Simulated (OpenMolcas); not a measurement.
# A workflow on triplet H2S

Aim: the energy (UHF/3-21G), then a single-point energy (CASSCF(2,2)/3-21G), then the energy (CASPT2(2,2)/3-21G), then the energy (SC-NEVPT2(2,2)/3-21G), then a single-point energy (MRCI(2,2)/3-21G) of triplet H2S. 

The results are computed with OpenMolcas 26.06.

**What is known from experiment.**

For the gas, Raman spectroscopy puts the symmetric stretch ν₁ at 2602 cm⁻¹ at room temperature, in a natural fluid inclusion that also holds CH₄, CO₂ and N₂ [3]. Infrared absorption of H₂S diluted in SF₆ has its characteristic peak at 2625 cm⁻¹ [2]. The first is assigned to ν₁ but lies roughly 10 cm⁻¹ below the value of the isolated molecule, as expected for a dense gas mixture. The second is a maximum within the rotational structure, not a band origin, and does not separate the symmetric from the antisymmetric stretch.

In ice at 10 K, H₂S formed from SO₂ and H atoms absorbs at 2559 cm⁻¹ [1]. A small band at 1860 cm⁻¹ in the deuterium experiment is assigned to the D–S stretch of solid D₂S [1]. Both belong to molecules with neighbours, which lower the stretching frequency, so the gas values suit a free-molecule calculation better. Harmonic S–H frequencies should be expected roughly 4% above the measured fundamentals.

Photofragment excitation of jet-cooled H₂S in argon gives a single rovibronic line, 0₀₀–1₁₀ (upper–lower), at 71877.7 cm⁻¹, and a feature dominated by 1₁₀–0₀₀ at 71916.5 cm⁻¹ [4]. The rotationless band origin lies between them. These lines test energy differences between specific levels, not a vertical excitation energy.

Sources

[1] "Chemical pathways of SO2 with hydrogen atoms on interstellar ice analogues" (2024, arXiv:2411.09129)
[2] "Electrochemical and Infrared Absorption Spectroscopy Detection of SF6 Decomposition Products" (2017, doi:10.3390/s17112627)
[3] "Phase transitions in natural C-O-H-N-S fluid inclusions - implications for gas mixtures and the behavior of solid H2S at low temperatures" (2021, doi:10.1038/s41467-021-27269-6)
[4] "Rotational and nuclear-spin level dependent photodissociation dynamics of H2S" (2021, doi:10.1038/s41467-021-24782-6)

This is context; the session makes no direct comparison.

## (1) Starting point

H2S: 3 atoms, total charge 0, spin state triplet. SMILES of the parent species: `S`. The shape is that of a PBE0-D4/def2-TZVP optimisation. That shape belongs to the parent species and isn't relaxed for this state.

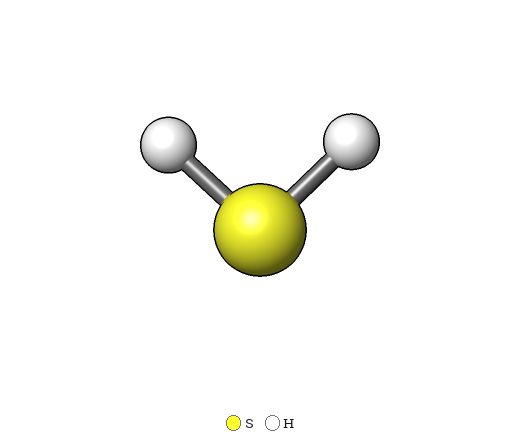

The structure, seen from a chosen angle (sulfur yellow, hydrogen white).

## (2) A single-point energy at UHF/3-21G (run 1)

The input, step1.inp:

```
&gateway
  baslib=$CurrDir
  coord
  3
  angstrom
  S        0.495500      -0.280600       0.243900
  H        0.097900       0.997700       0.162400
  H       -0.593400      -0.717100      -0.406300
  basis=3-21G
  group=NoSym

&seward

&scf
  uhf
  spin=3
  scramble=0.25
  prorbitals=1 1
```

The basis set 3-21G is read from a file made from the Basis Set Exchange's data (not shown).

On the command line:

```bash
export MOLCAS_MEM=1860
pymolcas step1.inp > step1.log
```

The program printed, cut to the lines that bear on the results:

```text
--- Start Module: gateway ---
[...]
--- Stop Module: gateway /rc=_RC_ALL_IS_WELL_ ---
--- Start Module: seward ---
[...]
      Basis functions           17
--- Stop Module: seward /rc=_RC_ALL_IS_WELL_ ---
--- Start Module: scf ---
[...]
       Convergence after  24 Iterations
[...]
::    Total SCF energy                               -396.4778707919
[...]
      Total spin, S                                     1.0048230008
[...]
      Total electronic charge=   18.000000
      Total            charge=   -0.000000
[...]
      Dipole Moment (debye):
      Origin of the operator (angstrom)=    0.4514   -0.2556    0.2222
                   X= -5.1096E-01               Y=  2.6266E-01               Z= -2.5440E-01           Total=  6.2833E-01
      Quadrupole Moment (debye*angstrom):
[...]
--- Stop Module: scf /rc=_RC_ALL_IS_WELL_ ---
[...]
```

Wall time 2.1 s (1 thread of Arm Neoverse V1, shared host); peak memory 0.37 GiB.

## (3) The energy at CASSCF(2,2)/3-21G (run 2)

The input, step2.inp:

```
* H2S CASSCF
>>> EXPORT MOLCAS_PRINT=2

&GATEWAY
 BASLIB
 $CurrDir
 COORD
 3
 angstrom
 S        0.495500      -0.280600       0.243900
 H        0.097900       0.997700       0.162400
 H       -0.593400      -0.717100      -0.406300
 BASIS
 3-21G
 GROUP
 NoSym

&SEWARD

&RASSCF
 FILEORB
 $CurrDir/step1.UnaOrb
 SPIN
 3
 NACTEL
 2 0 0
 INACTIVE
 8
 RAS2
 2
 ORBLISTING
 Nothing
```

The basis set 3-21G is read from a file made from the Basis Set Exchange's data (not shown).

On the command line:

```bash
export MOLCAS_MEM=1860
pymolcas step2.inp > step2.log
```

The program printed, cut to the lines that bear on the results:

```text
--- Start Module: gateway ---
[...]
--- Stop Module: gateway /rc=_RC_ALL_IS_WELL_ ---
--- Start Module: seward ---
[...]
      Basis functions           17
--- Stop Module: seward /rc=_RC_ALL_IS_WELL_ ---
--- Start Module: rasscf ---
[...]
      Number of active orbitals                  2
[...]
      Spin quantum number                      1.0
[...]
      Active orbitals                            2
[...]
      Number of CSFs                             1
[...]
      Number of root(s) required                 1
[...]
      Convergence after  7 iterations
[...]
      printout of CI-coefficients larger than  0.05 for root  1
      energy=    -396.475015
      conf/sym  11     Coeff  Weight
             1  uu   1.00000 1.00000
      Natural orbitals and occupation numbers for root  1
      sym 1:   1.000000   1.000000
      ************************************************************************************************************************
      *                                                    Final results                                                     *
[...]
::    RASSCF root number  1 Total energy:   -396.47501511
[...]
      Total electronic charge=   18.000000
      Total            charge=   -0.000000
[...]
      Dipole Moment (debye):
      Origin of the operator (angstrom)=    0.4514   -0.2556    0.2222
                   X= -4.9432E-01               Y=  2.5596E-01               Z= -2.4591E-01           Total=  6.0855E-01
      Quadrupole Moment (debye*angstrom):
[...]
--- Stop Module: rasscf /rc=_RC_ALL_IS_WELL_ ---
[...]
```

Run time: 1.8 s. Hardware: 1 thread of Arm Neoverse V1, shared host; peak memory 0.37 GiB.

## (4) A single-point energy at CASPT2(2,2)/3-21G (run 3)

The input, step3.inp:

```
* H2S CASPT2

&GATEWAY
 BasLib = $CurrDir
 Coord
 3
 angstrom
 S        0.495500      -0.280600       0.243900
 H        0.097900       0.997700       0.162400
 H       -0.593400      -0.717100      -0.406300
 Basis = 3-21G
 Group = NoSym

&SEWARD

&RASSCF
 FileOrb = $CurrDir/step2.RasOrb
 Spin = 3
 Nactel = 2 0 0
 Inactive = 8
 Ras2 = 2
 OrbListing = Nothing

&CASPT2
 Imaginary = 0.1
 Frozen = 5
```

The basis set 3-21G is read from a file made from the Basis Set Exchange's data (not shown).

On the command line:

```bash
export MOLCAS_MEM=1860
pymolcas step3.inp > step3.log
```

The program printed, cut to the lines that bear on the results:

```text
--- Start Module: gateway ---
[...]
--- Stop Module: gateway /rc=_RC_ALL_IS_WELL_ ---
[...]
      Basis functions           17
[...]
--- Start Module: rasscf ---
[...]
      Number of active orbitals                  2
[...]
      Spin quantum number                      1.0
[...]
      Active orbitals                            2
[...]
      Number of CSFs                             1
[...]
      Number of root(s) required                 1
[...]
      Convergence after  4 iterations
[...]
      printout of CI-coefficients larger than  0.05 for root  1
      energy=    -396.475015
      conf/sym  11     Coeff  Weight
             1  uu   1.00000 1.00000
      Natural orbitals and occupation numbers for root  1
      sym 1:   1.000000   1.000000
      ************************************************************************************************************************
      *                                                    Final results                                                     *
[...]
::    RASSCF root number  1 Total energy:   -396.47501511
[...]
      Total electronic charge=   18.000000
      Total            charge=   -0.000000
[...]
      Dipole Moment (debye):
      Origin of the operator (angstrom)=    0.4514   -0.2556    0.2222
                   X= -4.9427E-01               Y=  2.5611E-01               Z= -2.4587E-01           Total=  6.0857E-01
      Quadrupole Moment (debye*angstrom):
[...]
--- Stop Module: rasscf /rc=_RC_ALL_IS_WELL_ ---
--- Start Module: caspt2 ---
[...]
 ###    WARNING: User changed nr of frozen orbitals.                         ###
 ###############################################################################
[...]
      E2 (Variational):          -0.0508720334
      Total energy:            -396.5258871469
[...]
      Reference weight:           0.97763
[...]
::    CASPT2 Root  1     Total energy:   -396.52588715
[...]
--- Stop Module: caspt2 /rc=_RC_ALL_IS_WELL_ ---
[...]
```

Run time: 1.8 s. Hardware: 1 thread of Arm Neoverse V1, shared host; peak memory 0.37 GiB.

(Part 1 of 2 ends here.)
